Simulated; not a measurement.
Consider AlFe3, space group Pm-3m.

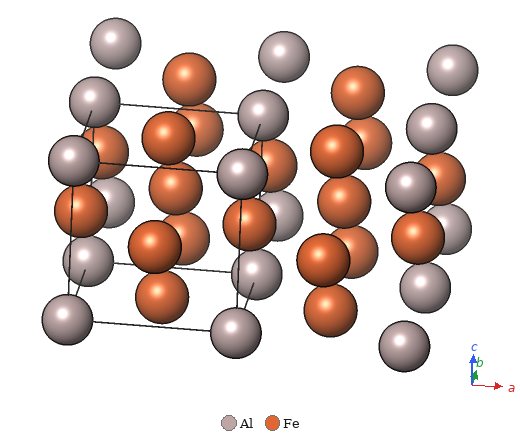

The structure (aluminium light grey, iron orange). 2×2×1 cells are drawn. Some periodic images of atoms are drawn too.

It takes space group Pm-3m (No. 221, cubic). Conventional cell: a = 3.639 Å, b = 3.639 Å, c = 3.639 Å, α = 90.00°, β = 90.00°, γ = 90.00°. Al has 12 Fe at 2.57 Å nearest. Fe has 4 Al at 2.57 Å and 8 Fe at 2.57 Å nearest. Farther neighbours are not listed.

```xyz
4
Lattice="3.6393 0.0000 0.0000 0.0000 3.6393 0.0000 0.0000 0.0000 3.6393" Properties=species:S:1:pos:R:3 pbc="T T T"
Al    0.0000    0.0000    0.0000
Fe    0.0000    1.8196    1.8196
Fe    1.8196    0.0000    1.8196
Fe    1.8196    1.8196    0.0000
```

Method: LDA; plane-wave spin-polarised DFT, collinear, default PAW files, self-consistent single point. Settings: cutoff 420 eV, 12×12×12 k-mesh, Fermi-Dirac occupations, smearing width 0.05 eV, initial order ferri ++-, supercell matrix ([1, 0, 0], [0, 1, 0], [0, 0, 1]), start orbitals atoms, starting moments 0 2.8 2.8 -2.8 μB. The run is spin-polarised. Functional: LDA. The cell is a computed entry of a database, at its computed volume; whether it is the phase that this substance takes at low temperature was not checked, so the results belong to this structure alone.

In doubt: warnings of the run leave room for a lower electronic state, so energies may not be the lowest and differences between runs may mislead.

What does the calculation give for the site moment?

The site moments add up to 1.77 μB, as the cell's moment does. Of the site moment by atom, the largest in size is 1.73 μB, on Fe2.

Site moment by atom:

```csv
atom,site moment (μB)
Al1,-0.02
Fe2,1.73
Fe3,1.73
Fe4,-1.68
```

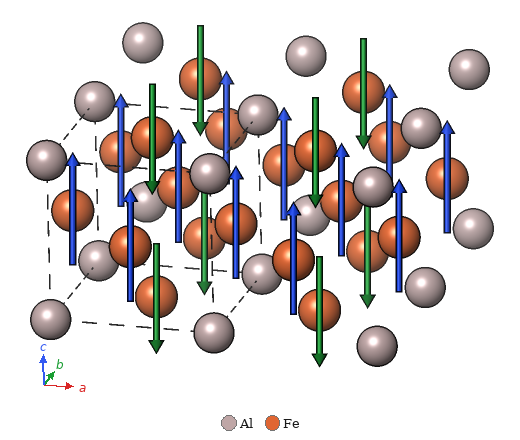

Site moment as arrows, the longest 1.73 μB. Up and down stand for the sign. Arrows give size and sign along the axis of quantisation, drawn up and down the page. The two directions have two colours. 2×2×1 cells are drawn.

Measured cost: 2.3 min on 2 threads of Arm Neoverse V2, shared host (SCF, LDA, spin-polarised, AlFe3, 4 atoms, k-mesh 12×12×12, cutoff 420 eV).

[Logs and program files are shortened in this print: banners, set-up blocks, solver, clock and traceback lines can be left out without a mark of their own.]

[Logs are printed without paths, hosts, clocks, repeated set-up lines and the standing remarks that a program may print on its own settings, such as how far it seeks lower states.]

[Hosts, paths, dates, database ids (printed as entryN), source tags and the programs' standing remarks are cut or masked in the printed files.]

[Where a cell is said to come from a database of computed structures, the database is the Materials Project.]
